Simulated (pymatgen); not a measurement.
# RbPO₃: X-ray and neutron lines compared

RbPO₃, orthorhombic, space group Cmcm (No. 63), with a = 6.074 Å, b = 13.382 Å and c = 4.863 Å (computed by DFT). Both patterns were computed from this one structure by kinematic theory, for Cr Kα radiation (2.2910 Å) and neutrons of 1.1545 Å (nuclear scattering alone). The axis Q = 4π sin θ/λ doesn’t depend on the wavelength, so lines of the same planes stand at the same place.

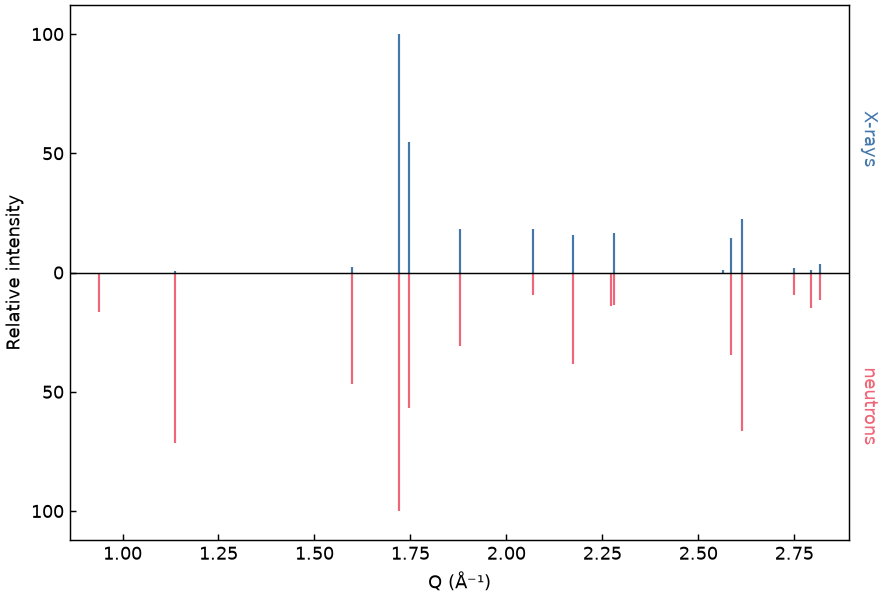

(111), at d = 3.652 Å, is the strongest line with both in the range shown. (110) goes from 1 % with X-rays to 72 % with neutrons. X-rays scatter from electrons, so Rb with 37 of them outweighs O with 8, and the atoms' scattering falls off towards high Q. Neutrons scatter from nuclei, without such a fall-off, and with scattering lengths that have nothing to do with the number of electrons: 7.1 fm for Rb, 5.1 fm for P and 5.8 fm for O. The X-ray pattern was computed with B factors of 1.4 to 1.9 Å², the neutron pattern with the atoms at rest. Both patterns are scaled to their strongest line in the range shown; lines under about 0.5 % are missing. The structure is taken as given: this run doesn't tell whether it is the form that the compound takes at room conditions.

What the underlying runs cost (pymatgen, RbPO3), all on 1 thread of Arm Neoverse V1, shared host:

| run | wall time |
| --- | --- |
| X-ray powder pattern | 1.5 s |
| neutron powder pattern | 1.5 s |
